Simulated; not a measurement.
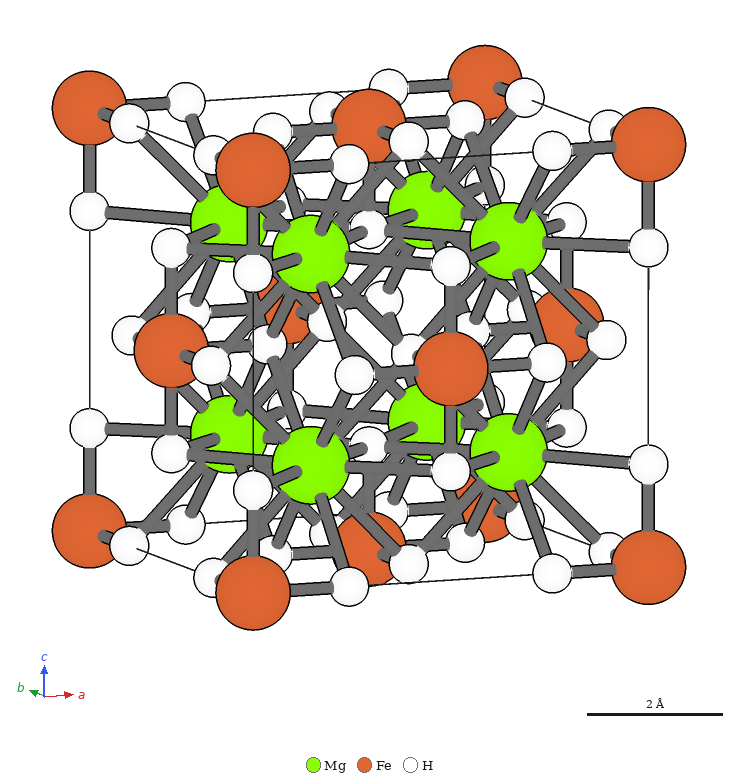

The input geometry (ball-and-stick view of the cell 4 times as large as that of the calculation, set on its symmetry axes, seen slightly off an axis).

# Band-structure calculation of Mg$_{2}$FeH$_{6}$

System: Mg$_{2}$FeH$_{6}$ (9 atoms in the cell).
Method: DFT r2SCAN, scalar-relativistic, plane waves, PAW, no spin polarisation.

The structure derives from an entry of the Crystallography Open Database. Figures and captions count atoms from 1; the log counts them from 0 in places.

The program's output
```
scf.n_extra_bands = 22 over 21 filled bands (N_el = 42.0): the run solves 43 bands
Engine: dft, x86_64-unknown-linux-gnu
Pseudopotentials: kind: paw
Pseudopotential: Mg, paw, valence charge 10, recommended cutoff 500 eV (meta_gga), Mg.paw
Pseudopotential: Fe, paw, valence charge 16, recommended cutoff 500 eV (meta_gga), Fe.paw
Pseudopotential: H, paw, valence charge 1, recommended cutoff 500 eV (meta_gga), H.paw
Functional definition: r2SCAN
  parameter k0 = 0.174
  parameter k1 = 0.065
  parameter a1 = 4.9479
  exchange = r2scan_x(k0 = k0, k1 = k1, a1 = a1)
  correlation = r2scan_c
Crystal: 9 atoms, lattice volume = 64.287 Å³
Basis set: ecut = 500 eV, 1639 PW (Γ), exchange–correlation on 144×144×144 points (64 copies of the dense FFT grid, shifted against one another)
Bands: 43, of which v1, the nominal top of the filled ones, is band 21 counted from 1 (20 counted from 0)
Symmetry: 48 space group operations
Space group: Fm-3m (ITA 225), of the structure as read, at distance tolerance 4.0e-5 Å
k-points: 29 of 512
Non-local potential: Mg, projectors of the file, l = 0: 3, l = 1: 2, l = 2: 1
Non-local potential: Fe, projectors of the file, l = 0: 3, l = 1: 2, l = 2: 3, l = 3: 1
Non-local potential: H, projectors of the file, l = 0: 2, l = 1: 1
PAW form: soft (Blöchl's): semilocal exchange-correlation on the pseudo side does not see the compensation charge
PAW frozen core: Mg, regenerated for the run's functional (the file was generated under x = pbe(κ = 0.804, μ = 0.2195149727645171), c = pbe(β = 0.06672455060314922))
PAW frozen core: Fe, regenerated for the run's functional (the file was generated under x = pbe(κ = 0.804, μ = 0.2195149727645171), c = pbe(β = 0.06672455060314922))
PAW one-centre angular grid: Mg, 302 points (default); XC on 224 Gauss nodes
PAW one-centre angular grid: Fe, 590 points (default); XC on 160 Gauss nodes
PAW one-centre angular grid: H, 302 points (default); XC on 160 Gauss nodes
Initial density: superposition of atomic densities (neutral atoms: chi_scale 0, normalization atom), corrected by the library's trained network
Initial wavefunctions: pseudopotential atomic-orbital guess
Functional: x = r2scan, c = r2scan; τ floored in thin density (d = 2e-4 eV/Å³)
SCF iter   1: F=—  HF=-8437.157655 eV  |F-HF|=—  |Δ(HF+E_count)|=         —  Δρ=1.46e-2  dr2=1.33e-1  dr2_τ=1.59e-1  ethr=1.77e-3  ⟨swp⟩=5.9  Hψ=5665  notcnv=0  defer=213
preconditioner: auto → none  [insulator: Δε(μ)=2.396 eV  Ē_g=16.914 eV  σ=0.020 eV  W_gap=1.00  n_scr=14 (ndim 8)  ℏωp=19.6 eV  f_vac=0.003  D(μ)=0.00/eV (n_scr^D=0)  ε∞_Penn≈2.3]
SCF iter   2: F=—  HF=-8437.344444 eV  |F-HF|=—  |Δ(HF+E_count)|=   1.87e-1  Δρ=3.87e-2  dr2=8.83e-1  dr2_τ=1.06e-2  ethr=3.17e-4  ⟨swp⟩=2.4  Hψ=1958  notcnv=0  defer=434  recentre
SCF iter   3: F=—  HF=-8437.253988 eV  |F-HF|=—  |Δ(HF+E_count)|=   9.05e-2  Δρ=1.21e-2  dr2=8.08e-2  dr2_τ=8.55e-4  ethr=3.17e-4  ⟨swp⟩=2.8  Hψ=1421  notcnv=0  defer=434
SCF iter   4: F=—  HF=-8437.252145 eV  |F-HF|=—  |Δ(HF+E_count)|=   1.84e-3  Δρ=5.27e-3  dr2=4.90e-3  dr2_τ=6.24e-4  ethr=1.92e-4  ⟨swp⟩=2.0  Hψ=1681  notcnv=0  defer=436
SCF iter   5: F=—  HF=-8437.254639 eV  |F-HF|=—  |Δ(HF+E_count)|=   2.49e-3  Δρ=9.85e-4  dr2=5.40e-4  dr2_τ=1.19e-5  ethr=1.17e-5  ⟨swp⟩=3.1  Hψ=1624  notcnv=0  defer=436
SCF iter   6: F=—  HF=-8437.254625 eV  |F-HF|=—  |Δ(HF+E_count)|=   1.33e-5  Δρ=2.53e-4  dr2=1.84e-5  dr2_τ=1.51e-6  ethr=1.28e-6  ⟨swp⟩=2.0  Hψ=1009  notcnv=0  defer=436
SCF iter   7: F=—  HF=-8437.254635 eV  |F-HF|=—  |Δ(HF+E_count)|=   9.62e-6  Δρ=5.24e-5  dr2=4.45e-7  dr2_τ=7.81e-8  ethr=4.39e-8  ⟨swp⟩=2.6  Hψ=1423  notcnv=0  defer=436
SCF iter   8: F=—  HF=-8437.254635 eV  |F-HF|=—  |Δ(HF+E_count)|=   5.27e-7  Δρ=1.86e-5  dr2=1.68e-7  dr2_τ=5.24e-9  ethr=2.38e-10  ⟨swp⟩=15.2  Hψ=9225  notcnv=0
SCF iter   9: F=-8437.254635 eV  HF=-8437.254635 eV  |F-HF|=3.49e-10  |Δ(HF+E_count)|=   1.25e-9  Δρ=2.38e-6  dr2=2.30e-9  dr2_τ=8.01e-11  ethr=2.38e-10  ⟨swp⟩=7.7  Hψ=5027  notcnv=0
SCF 1 converged in 9 iterations: F = -8437.254635 eV  dr2 = 2.30e-9
  greatest PAW one-centre occupation: 1.000 electrons in one spin orbital (limit 2), on the Fe atom at site 2 (counted from 0), in its partial waves of l = 0
NSCF: frozen V_eff on 86 k-points
NSCF: frozen V_eff on 72 k-points
SCF converged after 9 iterations
Free energy (F): -8437.254635 eV
Harris-Foulkes:  -8437.254635 eV  (|F-HF|=3.49e-10)
Internal energy: -8437.254635 eV  (E = F + TS)
E sigma→0 (E₀):  -8437.254635 eV
Fermi energy:    8.071369 eV
--- Per-component energies (eV) ---
  E_band       = -1089.643409
  E_kinetic    = 600.373183
  E_local      = -6294.446618  (includes V_loc(G=0)·N_el)
  E_nonlocal   = 408.410159
  E_hartree    = 2455.780286
  E_xc         = -229.412709
  E_vxc        = -334.572637  (∫ρ·V_xc dr)
  E_paw        = -1968.846960  (= ΣΔE_a)
  E_vpaw       = -402.887460  (= ΣTr[D̂ρ^β])
  E_aug_tail   = -0.002325  (compensation charges beyond the density's cutoff)
  E_vtau       = 21.921250  (kinetic-family band-sum trace: ∫τ·v_τ [+ j·A + Jᵃ·Aᵃ] dr)
  E_ewald      = -3408.767759
  E_core_change = -0.341891  (= ΣΔE_core)
  E_smearing   = -0.000000  (= −TS)
  E_closure    = 0.000000  (closes the sum)
  Σ components = -8437.254635   (vs F -8437.254635, Δ=0.00e0)
--- Forces (eV/Å), atoms counted from 1 ---
  atom   1  Mg    -0.00000000     0.00000000     0.00000000
  atom   2  Mg     0.00000000     0.00000000    -0.00000000
  atom   3  Fe    -0.00000000    -0.00000000     0.00000000
  atom   4  H     -0.00115363    -0.00000000    -0.00000000
  atom   5  H      0.00000000    -0.00115363    -0.00000000
  atom   6  H      0.00115363     0.00000000     0.00000000
  atom   7  H     -0.00000000     0.00115363     0.00000000
  atom   8  H      0.00000000    -0.00000000    -0.00115363
  atom   9  H     -0.00000000     0.00000000     0.00115363
  max |Σ_I F_I| component: 4.61e-19 eV/Å
--- Stress (GPa, compression-positive) ---
       -0.009769       0.000000       0.000000
       -0.000000      -0.009769       0.000000
        0.000000       0.000000      -0.009769
  P = ⅓ Tr σ = -0.0098 GPa (-0.098 kbar)
--- Band table (eV; the first three rows and the last of 29) ---
  k-point 0: bands = ["-81.6517", "-70.9028", "-70.9000", "-46.4098", "-46.4098", "-46.4098", "-36.0106", "-36.0106", "-36.0106", "-35.9963", "-35.9963", "-35.9963", "-3.0533", "3.6444", "3.6444", "4.4783", "4.4783", "4.4783", "6.1051", "6.1051", "6.1051", "12.7228", "12.7228", "12.7228", "12.7792", "12.7792", "13.7930", "14.5840", "14.5840", "14.5840", "15.3109", "18.2190", "23.5958", "23.5958", "27.7747", "27.7747", "27.7747", "28.4213", "28.4213", "28.4213", "30.1279", "30.1279", "30.1279"]
  k-point 1: bands = ["-81.6516", "-70.9027", "-70.9001", "-46.4098", "-46.4098", "-46.4098", "-36.0101", "-36.0101", "-36.0101", "-35.9970", "-35.9969", "-35.9969", "-2.8837", "3.5218", "3.5218", "3.8313", "4.5438", "4.5438", "6.2053", "6.2053", "6.2220", "12.1964", "12.1964", "12.5336", "12.8795", "12.8795", "14.0087", "14.3393", "15.4905", "15.4905", "16.0756", "19.0677", "22.6026", "22.6026", "26.8458", "26.8458", "27.0739", "27.9465", "29.4147", "29.4147", "30.0865", "30.1489", "30.1489"]
  k-point 2: bands = ["-81.6516", "-70.9024", "-70.9004", "-46.4099", "-46.4098", "-46.4098", "-36.0087", "-36.0086", "-36.0086", "-35.9989", "-35.9985", "-35.9985", "-2.3834", "2.4945", "3.2885", "3.2885", "4.6673", "4.6673", "6.3245", "6.4011", "6.4011", "11.4801", "11.4801", "12.1200", "13.2401", "13.3767", "13.3767", "15.6395", "17.0468", "17.0468", "17.9517", "20.6910", "20.6910", "20.7908", "24.7542", "26.8796", "26.8796", "27.5978", "27.5978", "28.4524", "29.6994", "30.2552", "30.9878"]
  k-point 28: bands = ["-81.6516", "-70.9014", "-70.9014", "-46.4100", "-46.4100", "-46.4100", "-36.0140", "-36.0134", "-36.0037", "-36.0037", "-35.9943", "-35.9941", "0.1383", "0.8460", "1.9941", "1.9941", "3.6027", "4.5879", "6.4693", "6.4693", "6.8333", "10.3511", "11.5935", "12.7255", "12.7255", "16.8473", "16.8473", "17.1219", "17.7938", "18.9481", "18.9481", "19.6905", "20.2927", "23.0903", "24.2072", "24.2512", "24.2512", "25.1471", "25.9216", "26.2837", "27.4795", "27.4795", "28.2382"]
--- Löwdin populations: 9 sites ---
  site symbol       q [e]
     0     Mg      8.5422
     1     Mg      8.5422
     2     Fe     16.1185
     3      H      1.3935
     4      H      1.3935
     5      H      1.3935
     6      H      1.3935
     7      H      1.3935
     8      H      1.3935
  spilling = 0.010382 (of n_electrons = 42.000000)
--- Bader charges: 9 sites ---
  site symbol  charge [e]  shift [e]
     0     Mg      1.7028     0.0000
     1     Mg      1.7028     0.0000
     2     Fe      0.0412     0.0085
     3      H     -0.5745     0.0014
     4      H     -0.5744     0.0014
     5      H     -0.5745     0.0014
     6      H     -0.5745     0.0014
     7      H     -0.5745     0.0014
     8      H     -0.5745     0.0014
  estimated error of the sums over rays = 4.0e-4 e
```

File bader_charges.tsv
```
# site	symbol	x_ang	y_ang	z_ang	partial_charge_e	electrons	volume_ang3	relative_density_drop	shared_charge_e	partial_wave_shift_e
# quadrature_error_electrons = 4.0e-4
0	Mg	1.5898	1.5898	1.5898	1.70276	10.29724	5.40	-	1.70276	0.00004
1	Mg	4.7693	4.7693	4.7693	1.70275	10.29725	5.40	-	1.70275	0.00004
2	Fe	0.0000	0.0000	0.0000	0.04120	25.95880	11.53	-	0.04120	0.00845
3	H	1.5450	3.1795	3.1795	-0.57445	1.57445	6.99	-	-0.57445	0.00142
4	H	3.1795	1.5450	3.1795	-0.57444	1.57444	6.99	-	-0.57444	0.00142
5	H	4.8140	3.1795	3.1795	-0.57446	1.57446	6.99	-	-0.57446	0.00142
6	H	3.1795	4.8140	3.1795	-0.57446	1.57446	6.99	-	-0.57446	0.00142
7	H	3.1795	3.1795	1.5450	-0.57445	1.57445	6.99	-	-0.57445	0.00142
8	H	3.1795	3.1795	4.8140	-0.57446	1.57446	6.99	-	-0.57446	0.00142
```

File populations.tsv
```
# site	symbol	l	j	q
# orbitals = lowdin
# n_electrons = 42.000000
# spilling = 0.010382
0	Mg	0_2S	-	1.997018
0	Mg	0_3S	-	0.545349
0	Mg	1_2P	-	5.999794
1	Mg	0_2S	-	1.997018
1	Mg	0_3S	-	0.545349
1	Mg	1_2P	-	5.999794
2	Fe	0_3S	-	1.963159
2	Fe	0_4S	-	0.600659
2	Fe	1_3P	-	5.996581
2	Fe	2_3D	-	7.558103
3	H	0_1S	-	1.393519
4	H	0_1S	-	1.393519
5	H	0_1S	-	1.393519
6	H	0_1S	-	1.393519
7	H	0_1S	-	1.393519
8	H	0_1S	-	1.393519
```

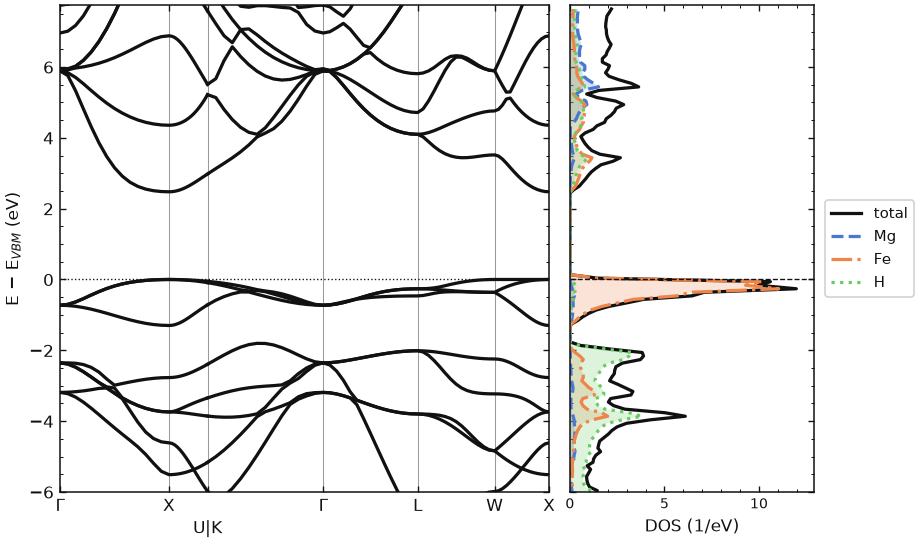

Band structure along Γ–X–U|K–Γ–L–W–X and density of states (projected on Löwdin-orthogonalised atomic shells), with energies from the valence-band top. There is a gap of 2.48 eV on this path, direct, at X.

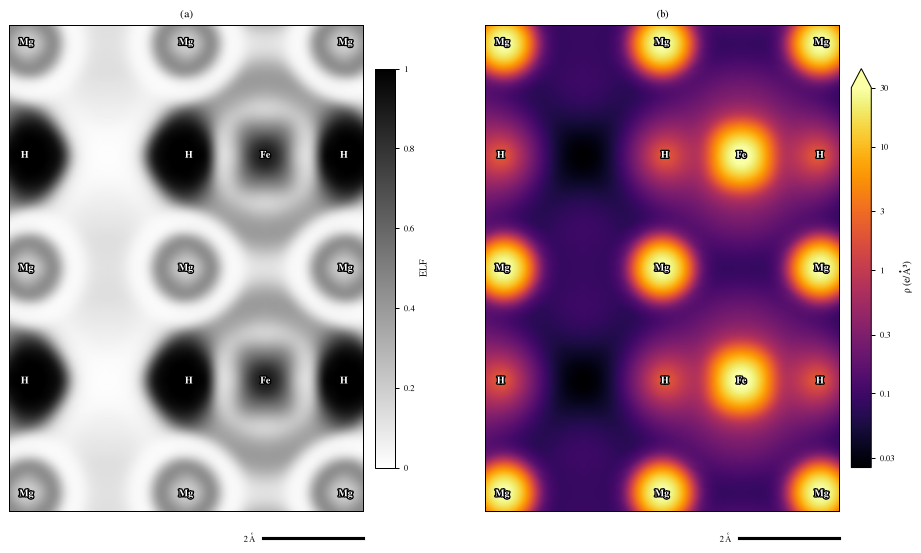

(a) ELF; (b) valence pseudo-density on the (110) plane of the conventional cell. Atoms in the plane: Mg, Fe and H. Fe–H (1.55 Å): ρ is about 1.2 e/Å³ halfway, with its minimum of 0.75 e/Å³ about 0.9 Å from Fe; the ELF climbs to about 1 towards the hydrogen, as it does in any bond to H. Away from the nuclei the density in this plane falls to 0.03 e/Å³ at its lowest. The strong features right at Fe lie inside the PAW spheres (semicore, d or f shells) and say nothing about bonding. The fields are those of the smooth PAW valence density.

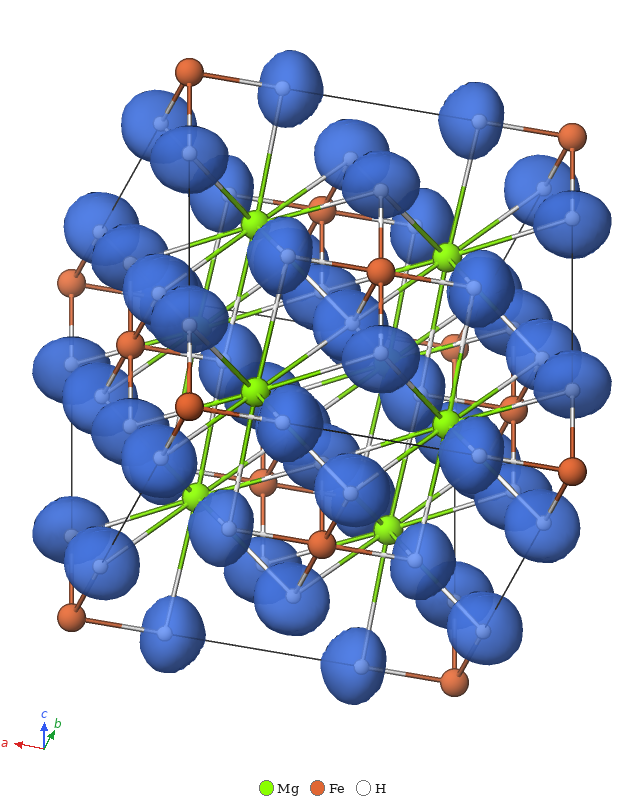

Isosurface of the electron localisation function at 0.9 (blue), seen at an oblique angle. Core shells and regions of very low density are left out. Sticks mark near contacts. The outline is the cell set on symmetry axes. The ELF exceeds this value in 24 regions around hydrogen nuclei, counted in one cell of 36 atoms. Along the contacts the grid gives the following. Fe–H (1.55 Å): the ELF climbs to about 1 towards the hydrogen.

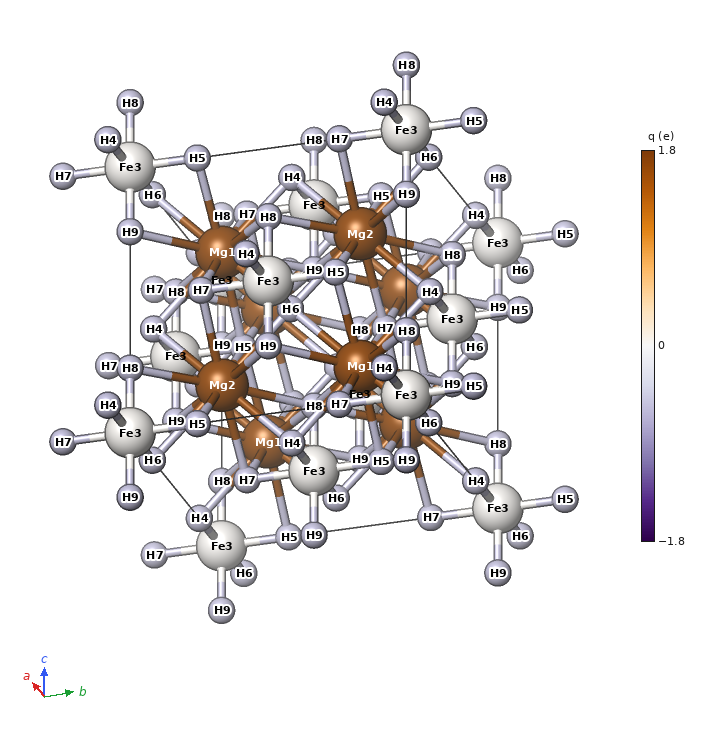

Bader charges, as the colour of each atom (ball-and-stick view of the cell 4 times as large as that of the calculation, set on its symmetry axes, seen at an oblique angle; bonded neighbours outside the cell are drawn too; atoms are numbered from 1 in the order of the input). By element: Mg +1.70, Fe +0.04 and H −0.57 e.

This output came from the following input.

Input
```yaml
crystal:
  lattice:
    - [0.0, 3.1795347799, 3.1795347799]
    - [3.1795347799, 0.0, 3.1795347799]
    - [3.1795347799, 3.1795347799, 0.0]
  atoms:
    - { symbol: Mg, position: [0.25, 0.25, 0.25] }
    - { symbol: Mg, position: [0.75, 0.75, 0.75] }
    - { symbol: Fe, position: [0.0, 0.0, 0.0] }
    - { symbol: H, position: [0.7570326054, 0.2429673946, 0.2429673946] }
    - { symbol: H, position: [0.2429673946, 0.7570326054, 0.2429673946] }
    - { symbol: H, position: [0.2429673946, 0.7570326054, 0.7570326054] }
    - { symbol: H, position: [0.7570326054, 0.2429673946, 0.7570326054] }
    - { symbol: H, position: [0.2429673946, 0.2429673946, 0.7570326054] }
    - { symbol: H, position: [0.7570326054, 0.7570326054, 0.2429673946] }
basis:
  ecutwfc: 500
kpoints:
  mp_grid: { grid: [8, 8, 8] }
  band_path:
    path:
      - [[0.0, 0.0, 0.0], [0.5, 0.0, 0.5], [0.625, 0.25, 0.625]]
      - [[0.375, 0.375, 0.75], [0.0, 0.0, 0.0], [0.5, 0.5, 0.5], [0.5, 0.25, 0.75], [0.5, 0.0, 0.5]]
    npoints: 14
hamiltonian:
  xc: r2scan
scf:
  occupations: { method: gaussian, width: 0.02 }
  n_extra_bands: 22
output:
  forces: true
  stress: true
  eigenvalues: true
  populations: true
  dos: { projected: true, de: 0.02, nscf_kmesh: { grid: [12, 12, 12] } }
  bader: true
  write_density: true
  write_potential: true
  elf: true
  volumetric_format: npy
```

Launched with:
```bash
dft run input.yaml --threads 4 --pin off --max-ram 10240MiB --backend cpu --events-out ev --progress --plain --runs-dir out
```

Summary

- outcome: converged
- space group (tolerance 0.01 Å): Fm-3m (225)
- electrons treated: 42
- free energy: −8437.2546 eV
- Fermi energy: 8.071 eV
- gap on the k-point mesh: 2.48 eV
- gap on the band path: 2.48 eV
- pressure: −0.01 GPa
- largest force (length of the vector): 0.001 eV/Å
- hardware: 4 threads of Intel Xeon @ 2.50GHz (Skylake/Cascade Lake), 189 GiB of memory available, shared host
- wall time: 74 s (CPU time 4.2 min)
- peak memory: 0.65 GiB
